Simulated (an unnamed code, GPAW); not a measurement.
# CdCl2 (model structure) sheet: optical absorption

Wanted: the polarisability per area and the absorbance of a CdCl2 (model structure) sheet. The structure is a model built here, which may or may not match a known phase. The cell is first relaxed with the unnamed code.

Method: DFT, PBE, plane-wave PAW (GPAW data sets), scalar-relativistic, RPA, optical limit, in GPAW 26.7.0.

### Step 1. Starting point

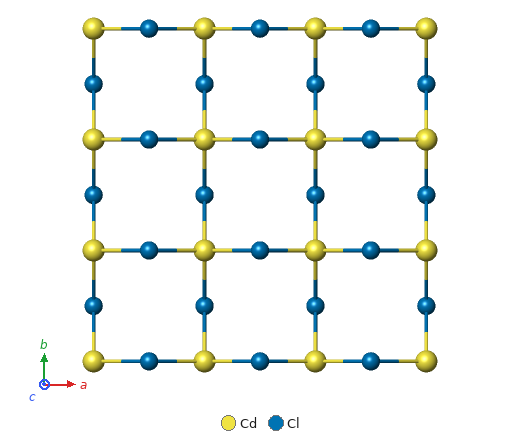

The cell as given, from above (cadmium yellow, chlorine blue). 3×3×1 cells are drawn. Some periodic images of atoms are drawn too.

The cell holds 3 atoms: 1 Cd and 2 Cl. Cell: a = 3.925 Å, b = 3.925 Å, c = 29.459 Å, α = 90.0°, β = 90.0°, γ = 90.0°. All Zn replaced by Cd in a single layer of ZnCl2. Vacuum lies along c. The height across the vacuum is the one that the program set for its solve, not the one typed.

### Step 2. Relaxation

Spectra hang on bond lengths, so the cell is first brought to its minimum.

This step: DFT, PBE, plane-wave PAW, default files, scalar-relativistic, relaxation (unnamed code).

input.yaml reads:

```yaml
crystal:
  lattice:
    - [3.92472393, 0.0, 0.0]
    - [0.0, 3.92472393, 0.0]
    - [0.0, 0.0, 18.6675]
  atoms:
    - { symbol: Cd, position: [0.0, 0.0, 0.5] }
    - { symbol: Cl, position: [0.5, 0.0, 0.57578716] }
    - { symbol: Cl, position: [0.0, 0.5, 0.42421284] }
  periodic: [true, true, false]
kpoints:
  mp_grid: { grid: [6, 6, 1] }
scf:
  occupations: { method: fermi_dirac, width: 0.05 }
hamiltonian:
  xc: pbe
output:
  forces: true
  stress: true
  write_density: true
  write_potential: true
  elf: true
  volumetric_format: npy
relax:
  f_tol: 0.02
  max_steps: 50
  cell: {}
```

Command:

```sh
$ dft run input.yaml --threads 1 --pin off --max-ram 4096MiB --backend cpu --events-out ev --progress --plain --runs-dir out
```

Numbers of over 12 decimals in the logs are rounded to 6 here.

Log:

```text
Warning: crystal.periodic: the lattice vector that does not repeat stood 0.000° off the slab's normal, 18.668 Å along it as the deck builds it. The run solves the slab on a vector along the normal, 29.459 Å long, with every atom where it was (on the deck's vector they left 15.84 Å outside them, and the widest stretch free of ions among them is 1.41 Å). A fractional position that the run reports is one of the run's ce [...]
crystal.periodic: the lattice vector that does not repeat stood 0.000° off the slab's normal, 18.668 Å along it as the deck builds it. The run solves the slab on a vector along the normal, 29.459 Å long, with every atom where it was (on the deck's vector they left 15.84 Å outside them, and the widest stretch free of ions among them is 1.41 Å). A fractional position that the run reports is one of the run's cell, which [...]
Engine: dft, aarch64-unknown-linux-gnu
Pseudopotentials: kind: paw
Pseudopotential: Cd, paw, valence charge 20, recommended cutoff 420 eV (normal), Cd.paw
Pseudopotential: Cl, paw, valence charge 7, recommended cutoff 420 eV (normal), Cl.paw
Functional definition: PBE
  parameter kappa = 0.804
  parameter beta = 0.066725
  exchange = pbe_x(kappa = kappa, mu = beta*pi^2/3)
  correlation = pbe_c(beta = beta)
Crystal: 3 atoms, lattice volume = 453.771 Å³
Basis set: ecut = 420 eV, 8963 PW (Γ), exchange–correlation on 54×54×400 points (8 copies of the dense FFT grid, shifted against one another)
Bands: 21, of which v1, the nominal top of the filled ones, is band 17 counted from 1 (16 counted from 0)
Symmetry: 8 space group operations
Space group: P-4m2 (ITA 115), of the structure as read, at distance tolerance 7.7e-5 Å
k-points: 10 of 36
Non-local potential: Cd, projectors of the file, l = 0: 3, l = 1: 2, l = 2: 2, l = 3: 1
Non-local potential: Cl, projectors of the file, l = 0: 2, l = 1: 2, l = 2: 2
PAW form: soft (Blöchl's): semilocal exchange-correlation on the pseudo side does not see the compensation charge
PAW one-centre angular grid: Cd, 590 points (default); XC on 64 Gauss nodes
PAW one-centre angular grid: Cl, 110 points (default); XC on 64 Gauss nodes
Initial density: superposition of atomic densities (neutral atoms: chi_scale 0, normalization atom), corrected by the library's trained network
Initial wavefunctions: pseudopotential atomic-orbital guess
Functional: x = pbe(κ = 0.804, μ = 0.219515), c = pbe(β = 0.066725)
SCF iter   1: F=—  HF=-10416.495396 eV  |F-HF|=—  |Δ(HF+E_count)|=         —  Δρ=3.71e-4  dr2=1.79e-3  ethr=1.77e-3  ⟨swp⟩=12.7  Hψ=1631  notcnv=0
preconditioner: auto → Resta (q_TF=auto, 1.771 Å⁻¹)  ε∞=1.5  [insulator: Δε(μ)=3.976 eV  Ē_g=12.382 eV  σ=0.050 eV  W_gap=1.00  n_scr=44 (ndim 8)  ℏωp=8.9 eV  f_vac=0.797  D(μ)=0.00/eV (n_scr^D=0)  ε∞_Penn≈1.5  vacuum switching on, ρ_ref=1.1e-2 e/Å³]
SCF iter   2: F=—  HF=-10416.497553 eV  |F-HF|=—  |Δ(HF+E_count)|=   2.16e-3  Δρ=2.53e-4  dr2=5.77e-4  ethr=5.26e-6  ⟨swp⟩=3.4  Hψ=621  notcnv=0
SCF iter   3: F=—  HF=-10416.497702 eV  |F-HF|=—  |Δ(HF+E_count)|=   1.49e-4  Δρ=9.49e-5  dr2=6.88e-5  ethr=1.70e-6  ⟨swp⟩=2.1  Hψ=315  notcnv=0
SCF iter   4: F=—  HF=-10416.498104 eV  |F-HF|=—  |Δ(HF+E_count)|=   4.02e-4  Δρ=4.27e-5  dr2=1.01e-5  ethr=2.02e-7  ⟨swp⟩=3.0  Hψ=445  notcnv=0
SCF iter   5: F=—  HF=-10416.498112 eV  |F-HF|=—  |Δ(HF+E_count)|=   8.48e-6  Δρ=1.23e-5  dr2=1.49e-6  ethr=2.98e-8  ⟨swp⟩=2.6  Hψ=410  notcnv=0
SCF iter   6: F=-10416.498112 eV  HF=-10416.498112 eV  |F-HF|=4.07e-8  |Δ(HF+E_count)|=   1.95e-7  Δρ=3.64e-6  dr2=5.91e-8  ethr=2.94e-10  ⟨swp⟩=11.0  Hψ=1964  notcnv=0
SCF 1 converged in 6 iterations: F = -10416.498112 eV  dr2 = 5.91e-8
  greatest PAW one-centre occupation: 1.000 electrons in one spin orbital (limit 2), on the Cd atom at site 0 (counted from 0), in its partial waves of l = 0
relax step   1: F+E_penalty+E_count = -10416.49811192 eV  Δ(F+E_penalty+E_count) = +0.000e0 eV  max|allowed force component| = 8.315e-1 eV/Å  Δτ_max = 0.0000 Å  P = +2.542 N/m  Ω = 453.771 Å³  fix = [c, alpha, beta]  reactions: c +0.000 N/m  (6 SCF iters, dr2 threshold 1.00e-7 eV, accepted)
Crystal: 3 atoms, lattice volume = 462.767 Å³
Basis set: ecut = 420 eV, 9099 PW (Γ), exchange–correlation on 54×54×400 points (8 copies of the dense FFT grid, shifted against one another)
Initial density: handed on by an earlier stage of this run
Initial wavefunctions: those handed on with the density
iter 1 solved again at ethr=5.88e-5 eV; its pass at ethr=3.10e-3 eV (dr2=2.00e-2 eV) is discarded
SCF iter   1: F=—  HF=-10416.616741 eV  |F-HF|=—  |Δ(HF+E_count)|=         —  Δρ=1.66e-3  dr2=2.04e-2  ethr=5.88e-5  ⟨swp⟩=2.0  Hψ=1464  notcnv=0
preconditioner: auto → Resta (q_TF=auto, 1.766 Å⁻¹)  ε∞=1.5  [insulator: Δε(μ)=3.718 eV  Ē_g=12.025 eV  σ=0.050 eV  W_gap=1.00  n_scr=44 (ndim 8)  ℏωp=8.8 eV  f_vac=0.793  D(μ)=0.00/eV (n_scr^D=0)  ε∞_Penn≈1.5  vacuum switching on, ρ_ref=1.0e-2 e/Å³]
SCF iter   2: F=—  HF=-10416.611345 eV  |F-HF|=—  |Δ(HF+E_count)|=   5.40e-3  Δρ=7.91e-4  dr2=1.44e-3  ethr=5.88e-5  ⟨swp⟩=2.3  Hψ=308  notcnv=0
SCF iter   3: F=—  HF=-10416.611165 eV  |F-HF|=—  |Δ(HF+E_count)|=   1.81e-4  Δρ=3.36e-4  dr2=2.69e-4  ethr=4.25e-6  ⟨swp⟩=2.7  Hψ=370  notcnv=0
SCF iter   4: F=—  HF=-10416.611287 eV  |F-HF|=—  |Δ(HF+E_count)|=   1.22e-4  Δρ=6.07e-5  dr2=1.07e-5  ethr=7.92e-7  ⟨swp⟩=2.2  Hψ=331  notcnv=0
SCF iter   5: F=—  HF=-10416.611291 eV  |F-HF|=—  |Δ(HF+E_count)|=   3.65e-6  Δρ=1.64e-5  dr2=7.54e-7  ethr=3.15e-8  ⟨swp⟩=3.2  Hψ=432  notcnv=0
SCF iter   6: F=-10416.611291 eV  HF=-10416.611291 eV  |F-HF|=1.99e-8  |Δ(HF+E_count)|=   4.36e-7  Δρ=3.90e-6  dr2=4.60e-8  ethr=8.82e-10  ⟨swp⟩=11.9  Hψ=1746  notcnv=0
SCF 2 converged in 6 iterations: F = -10416.611291 eV  dr2 = 4.60e-8
relax step   2: F+E_penalty+E_count = -10416.61129110 eV  Δ(F+E_penalty+E_count) = -1.132e-1 eV  max|allowed force component| = 4.607e-2 eV/Å  Δτ_max = 0.1003 Å  P = +0.542 N/m  Ω = 462.767 Å³  energy of the carried Pulay correction = -2.534e-4 eV  fix = [c, alpha, beta]  reactions: c +0.000 N/m  (6 SCF iters, dr2 threshold 3.00e-7 eV, accepted)
Crystal: 3 atoms, lattice volume = 468.809 Å³
Basis set: ecut = 420 eV, 9179 PW (Γ), exchange–correlation on 54×54×400 points (8 copies of the dense FFT grid, shifted against one another)
iter 1 solved again at ethr=3.41e-7 eV; its pass at ethr=3.10e-3 eV (dr2=1.16e-4 eV) is discarded
SCF iter   1: F=—  HF=-10416.616449 eV  |F-HF|=—  |Δ(HF+E_count)|=         —  Δρ=1.57e-4  dr2=1.52e-4  ethr=3.41e-7  ⟨swp⟩=4.4  Hψ=1609  notcnv=0
preconditioner: auto → Resta (q_TF=auto, 1.762 Å⁻¹)  ε∞=1.5  [insulator: Δε(μ)=3.648 eV  Ē_g=12.025 eV  σ=0.050 eV  W_gap=1.00  n_scr=44 (ndim 8)  ℏωp=8.7 eV  f_vac=0.793  D(μ)=0.00/eV (n_scr^D=0)  ε∞_Penn≈1.5  vacuum switching on, ρ_ref=1.0e-2 e/Å³]
SCF iter   2: F=—  HF=-10416.616451 eV  |F-HF|=—  |Δ(HF+E_count)|=   2.08e-6  Δρ=7.74e-5  dr2=2.70e-5  ethr=3.41e-7  ⟨swp⟩=2.0  Hψ=263  notcnv=0
SCF iter   3: F=—  HF=-10416.616456 eV  |F-HF|=—  |Δ(HF+E_count)|=   5.72e-6  Δρ=2.79e-5  dr2=5.16e-6  ethr=7.93e-8  ⟨swp⟩=2.4  Hψ=333  notcnv=0
SCF iter   4: F=-10416.616457 eV  HF=-10416.616457 eV  |F-HF|=5.22e-8  |Δ(HF+E_count)|=   3.29e-7  Δρ=8.07e-6  dr2=2.33e-7  ethr=8.82e-10  ⟨swp⟩=10.9  Hψ=1969  notcnv=0
SCF 3 converged in 4 iterations: F = -10416.616457 eV  dr2 = 2.33e-7
relax step   3: F+E_penalty+E_count = -10416.61645670 eV  Δ(F+E_penalty+E_count) = -5.166e-3 eV  max|allowed force component| = 1.099e-2 eV/Å  Δτ_max = 0.0036 Å  P = +0.312 N/m  Ω = 468.809 Å³  energy of the carried Pulay correction = -4.208e-4 eV  fix = [c, alpha, beta]  reactions: c +0.000 N/m  (4 SCF iters, dr2 threshold 3.00e-7 eV, accepted)
[...]
relax step   4: F+E_penalty+E_count = -10416.62222011 eV  Δ(F+E_penalty+E_count) = -5.763e-3 eV  max|allowed force component| = 4.986e-2 eV/Å  Δτ_max = 0.0258 Å  P = -0.015 N/m  Ω = 483.608 Å³  energy of the carried Pulay correction = -8.218e-4 eV  fix = [c, alpha, beta]  reactions: c -0.000 N/m  (6 SCF iters, dr2 threshold 1.48e-7 eV, accepted)
[...]
relax step   5: F+E_penalty+E_count = -10416.62297504 eV  Δ(F+E_penalty+E_count) = -7.549e-4 eV  max|allowed force component| = 2.612e-2 eV/Å  Δτ_max = 0.0153 Å  P = -0.040 N/m  Ω = 488.448 Å³  energy of the carried Pulay correction = -9.502e-4 eV  fix = [c, alpha, beta]  reactions: c -0.000 N/m  (5 SCF iters, dr2 threshold 1.55e-7 eV, accepted)
[...]
relax step   6: F+E_penalty+E_count = -10416.62310358 eV  Δ(F+E_penalty+E_count) = -1.285e-4 eV  max|allowed force component| = 9.269e-4 eV/Å  Δτ_max = 0.0067 Å  P = +0.008 N/m  Ω = 489.141 Å³  energy of the carried Pulay correction = -9.685e-4 eV  fix = [c, alpha, beta]  reactions: c +0.000 N/m  (5 SCF iters, dr2 threshold 4.27e-8 eV, accepted)
Basis set: ecut = 420 eV, 9611 PW (Γ), exchange–correlation on 60×60×400 points (8 copies of the dense FFT grid, shifted against one another)
Initial wavefunctions: pseudopotential atomic-orbital guess (no wavefunctions were taken with the density)
iter 1 solved again at ethr=5.65e-6 eV; its pass at ethr=3.10e-3 eV (dr2=1.92e-3 eV) is discarded
SCF iter   1: F=—  HF=-10416.623832 eV  |F-HF|=—  |Δ(HF+E_count)|=         —  Δρ=5.21e-5  dr2=2.23e-6  ethr=5.65e-6  ⟨swp⟩=4.0  Hψ=2190  notcnv=0
eigensolver tolerance schedule: the retry pair's looser diagonalisation over-reported the residual by 861.35 of it (diagonalisation noise at an unbounded share of the residual, at the tolerance the schedule requests for it); recorded, not acted on — ethr = c·dr2/N_el stays at c = 1.0e-1
preconditioner: auto → Resta (q_TF=auto, 1.749 Å⁻¹)  ε∞=1.5  [insulator: Δε(μ)=3.645 eV  Ē_g=11.988 eV  σ=0.050 eV  W_gap=1.00  n_scr=44 (ndim 8)  ℏωp=8.6 eV  f_vac=0.797  D(μ)=0.00/eV (n_scr^D=0)  ε∞_Penn≈1.5  vacuum switching on, ρ_ref=1.0e-2 e/Å³]
SCF iter   2: F=—  HF=-10416.623923 eV  |F-HF|=—  |Δ(HF+E_count)|=   9.16e-5  Δρ=2.33e-5  dr2=5.36e-7  ethr=6.55e-9  ⟨swp⟩=3.6  Hψ=521  notcnv=0
SCF iter   3: F=—  HF=-10416.623948 eV  |F-HF|=—  |Δ(HF+E_count)|=   2.44e-5  Δρ=6.66e-6  dr2=6.85e-8  ethr=1.58e-9  ⟨swp⟩=2.1  Hψ=301  notcnv=0
SCF iter   4: F=—  HF=-10416.623951 eV  |F-HF|=—  |Δ(HF+E_count)|=   3.16e-6  Δρ=1.20e-6  dr2=3.76e-9  ethr=2.01e-10  ⟨swp⟩=2.8  Hψ=397  notcnv=0
SCF iter   5: F=—  HF=-10416.623951 eV  |F-HF|=—  |Δ(HF+E_count)|=   1.70e-7  Δρ=3.74e-7  dr2=2.04e-10  ethr=1.11e-11  ⟨swp⟩=3.1  Hψ=399  notcnv=0
SCF iter   6: F=-10416.623951 eV  HF=-10416.623951 eV  |F-HF|=1.08e-9  |Δ(HF+E_count)|=   3.93e-8  Δρ=6.34e-8  dr2=1.73e-11  ethr=1.00e-12  ⟨swp⟩=10.7  Hψ=1615  notcnv=0
SCF 7 converged in 6 iterations: F = -10416.623951 eV  dr2 = 1.73e-11
relax step   7: F+E_penalty+E_count = -10416.62395106 eV  Δ(F+E_penalty+E_count) = -8.475e-4 eV  max|allowed force component| = 8.629e-4 eV/Å  Δτ_max = 0.0000 Å  P = +0.004 N/m  Ω = 489.141 Å³  fix = [c, alpha, beta]  reactions: c +0.000 N/m  stress off target by 4.50e-3 N/m on what of the cell is left free  SCF on the basis re-selected at this cell (its energy is not comparable with the rows above)  (6 SCF iters)
basis re-selected at this cell: Δ(F+E_penalty+E_count) = -8.475e-4 eV, ΔP = -0.003 N/m vs the last step (what re-selecting the basis moved, of the pressure what is left beyond the Pulay correction that the steps carried, after the strain that the cell walked since its last selection, with what the two solves' SCF thresholds leave and, on support functions, any second-order correction that the steps lacked; it is no measure of the basis error at this ecutwfc). The dense FFT grid was sized anew with the basis: this SCF ran on 30×30×200 points, the steps before it on 27×27×200, so part of this shift can come from that change (see relax.cell in the input reference). [rest of the remark cut]
WARN: The output density's exchange-correlation potential varies sharply where the density is thin. Do not read a vacuum level from v_tot or v_xc, or from such a field of the output density. On a cell that repeats whose density bears no net charge and no dipole along the vacuum's axis use v_es (v_loc + v_h of the components); under efield.dipole_correction with no amplitude use v_es + v_field, which holds any externa [...]
SCF converged after 6 iterations
Free energy (F): -10416.623951 eV
Harris-Foulkes:  -10416.623951 eV  (|F-HF|=1.08e-9)
Internal energy: -10416.623951 eV  (E = F + TS)
E sigma→0 (E₀):  -10416.623951 eV
Fermi energy:    -6.083453 eV
--- Per-component energies (eV) ---
  E_band       = -964.095560
  E_kinetic    = 824.953005
  E_local      = -43499.168685  (includes V_loc(G=0)·N_el)
  E_nonlocal   = 91.934935
  E_hartree    = 21308.701699
  E_xc         = -389.204714
  E_vxc        = -463.192692  (∫ρ·V_xc dr)
  E_paw        = -5403.217174  (= ΣΔE_a)
  E_vpaw       = -536.025758  (= ΣTr[D̂ρ^β])
  E_aug_tail   = 0.000195  (compensation charges beyond the density's cutoff)
  E_ewald      = 16649.376787
  E_smearing   = -0.000000  (= −TS)
  E_closure    = 0.000000  (closes the sum)
  Σ components = -10416.623951   (vs F -10416.623951, Δ=0.00e0)
--- Forces (eV/Å), atoms counted from 1 ---
  atom   1  Cd    -0.00000000     0.00000000     0.00000000
  atom   2  Cl     0.00000000    -0.00000000     0.00086290
  atom   3  Cl     0.00000000    -0.00000000    -0.00086290
  max |Σ_I F_I| component: 7.36e-17 eV/Å
--- 2D stress c σ (N/m, compression-positive) ---
        0.004497      -0.000000      -0.000000
       -0.000000       0.004497       0.000000
       -0.000000       0.000000       0.000000
  P = ½ c Tr σ = 0.0045 N/m
--- Band table (eV; the first three rows and the last of 10) ---
  k-point 0: bands = [... 13 lower, -8.8960, -8.2419, -7.9620, -7.9620, -4.3166, -1.9484 (-1.9484°), -0.2617, -0.2276]
  k-point 1: bands = [... 13 lower, -8.8271, -8.2948, -8.1380, -7.9679, -3.9541, -1.4574 (-1.4574°), -0.1936, -0.0165]
  k-point 2: bands = [... 13 lower, -8.6787, -8.5122, -8.3070, -7.9889, -3.4132, -0.6125 (-0.6125°), -0.1156, 0.5848]
  k-point 9: bands = [... 13 lower, -8.9932, -8.9932, -8.7547, -8.5654, -2.0253, -1.0051, -1.0051, 1.8344]
  ° read free of the cell's end (the report's vacuum.weakly_bound_levels)
--- Relaxed structure (6 steps of the walk, 6 accepted, 1 SCFs on fresh bases) ---
  F+E_penalty+E_count = -10416.62395106 eV   max|allowed force component| = 8.629e-4 eV/Å   (the final SCF, on the basis selected at the relaxed cell)
  cell:  # Å, volume = 489.1406 Å³
    - [4.074813, 0, 0]
    - [0, 4.074813, 0.0]
    - [0, 0.0, 29.4590272372]
  atoms:
    - { symbol: Cd, position: [0, 0, 0.316838] }
    - { symbol: Cl, position: [0.5, 0, 0.366519] }
    - { symbol: Cl, position: [0, 0.5, 0.267157] }
```

Elapsed: 45 s, on 1 thread of Arm Neoverse V2, shared host; peak memory 0.54 GiB.

With the open boundary the program solves in a cell lengthened to 29.5 Å along the normal; volumes below are of that cell.

Relaxation path:

```tsv
step	energy less that of the first step (eV)	largest force component (eV/Å)	volume (Å³)
1	0.0000	0.8315	453.77
2	-0.1132	0.0461	462.77
3	-0.1183	0.0110	468.81
4	-0.1241	0.0499	483.61
5	-0.1249	0.0261	488.45
6	-0.1250	0.0009	489.14
7*	-0.1258	0.0009	489.14
```

Relaxation steps marked * repeat the geometry before them on a plane-wave basis chosen anew for their cell, so energy and pressure can jump there.

Forces are held to the 8 operations that the run works with; a distortion that breaks them can't arise in this run.

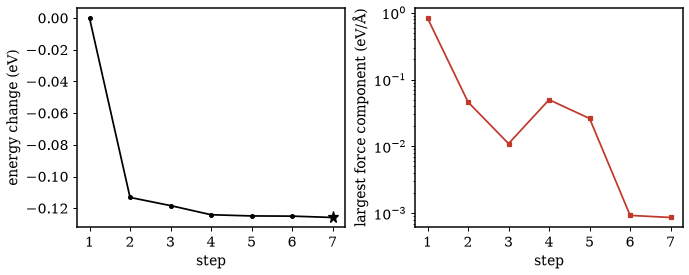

Energy and largest force along the relaxation. Stars mark steps on a basis chosen anew.

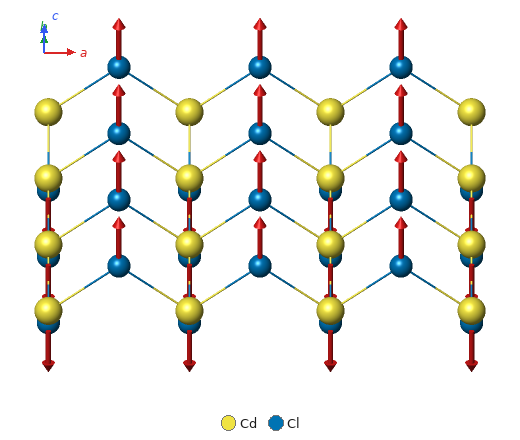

Displacements in the relaxation, exaggerated, measured against the changing cell; the longest in the cell stands for 0.05 Å. 3×3×1 cells are drawn. Some periodic images of atoms are drawn too.

```tsv
cell as run	before	after	change
a (Å)	3.925	4.075	+3.8 %
b (Å)	3.925	4.075	+3.8 %
```

The atoms that moved most (Å, along periodic axes as changes of fractional coordinates times the final cell, across vacuum about the mean position):

```tsv
atom	dx	dy	dz	length
Cl3	0.000	0.000	-0.049	0.049
Cl2	0.000	0.000	0.049	0.049
```

The relaxed structure:

```
Cd Cl
1.0
     4.07481    0.00000    0.00000
     0.00000    4.07481    0.00000
     0.00000    0.00000   29.45903
Cd Cl
1 2
Direct
  0.00000 0.00000 0.31684
  0.50000 0.00000 0.36652
  0.00000 0.50000 0.26716
```

The relaxation ends with a largest force component of 8.6e-4 eV/Å.

(Part 1 of 2 ends here.)

[Machine, clock and banner lines and Python warnings are left out of the logs.]

[Logs are printed without paths, hosts, clocks, repeated set-up lines and the standing remarks that a program may print on its own settings, such as how far it seeks lower states.]

[Hosts, paths, dates, database ids (printed as entryN), source tags and the programs' standing remarks are cut or masked in the printed files.]
